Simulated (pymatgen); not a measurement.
# LaFeAsO: neutron powder diffraction

LaFeAsO is tetragonal, space group P4/nmm (No. 129). What is shown is a simulation from the crystal structure: neutrons of 1.909 Å, from 10° to 100°, kinematic theory, B factors of 1.0 to 1.6 Å². Lines under 0.5 % of the strongest are left out.

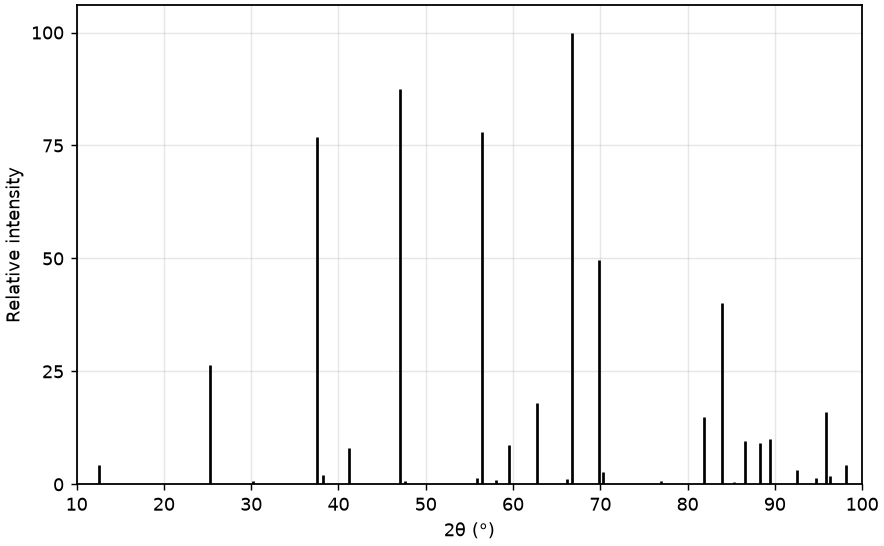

**What d belongs to the highest line, at 2θ = 66.76°?** d = λ / (2 sin θ) = 1.9090 / (2 × sin 33.380°) = 1.735 Å; the planes are (114).

**Where would the line at 37.56° stand with neutrons of 2.4 Å?** The spacing stays at 2.965 Å, so sin θ = 2.4 / (2 × 2.965) = 0.4047 and 2θ = 47.8°.

**(200) stands at 56.47° and (002) at 25.23°. What are a and c of this tetragonal cell?** (200) gives a = d√(h² + k²) = 2.018 × 2.000 = 4.04 Å; (002) gives c = 2d = 2 × 4.370 = 8.74 Å.

Cost of the run (pymatgen, neutron powder pattern, LaFeAsO): 1.1 s of wall time on 1 thread of AMD EPYC 9R45 (Zen 5), shared host.
